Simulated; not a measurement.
# Heat capacity of ZnS from its phonons

ZnS (space group F4̄3m, No. 216), with a = 5.297 Å. The phonons behind the curve were computed with LDA from displaced atoms in supercells that cover an 8 × 8 × 8 mesh of wavevectors, at the computed lattice constants.

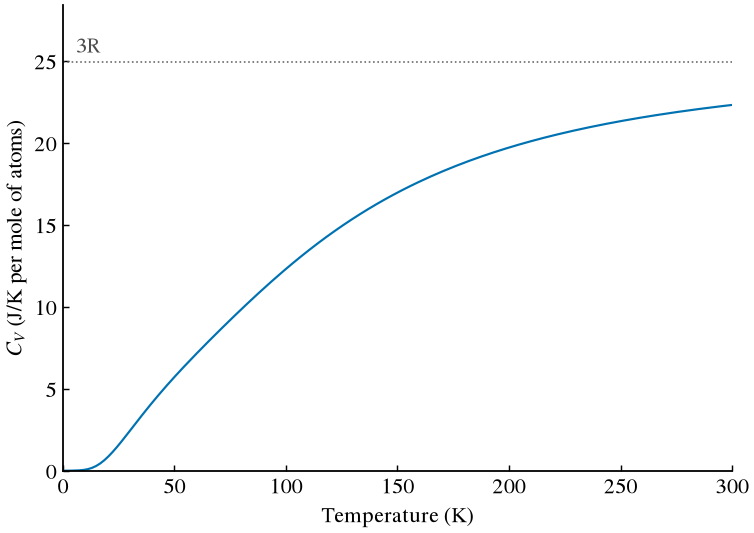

At 300 K the heat capacity is 22.3 J/K per mole of atoms, 90 % of the classical 3R = 24.9. It passes half of the classical value at 101 K. The highest phonon frequency is 351 cm⁻¹, which corresponds to 505 K: far below that temperature the stiffest modes are hardly excited. All of this is harmonic, at constant volume.

Measured cost: 7.7 min on 1 × NVIDIA GB200 (shared by up to 2 runs) with 18 threads of Arm Neoverse V2, shared host (finite-displacement phonons and thermal conductivity, LDA, ZnS, 2 atoms in the unit cell, k-mesh 8×8×8, cutoff 420 eV, q-mesh 8×8×8, third-order supercell 4×4×4, dense mesh 21×21×21).
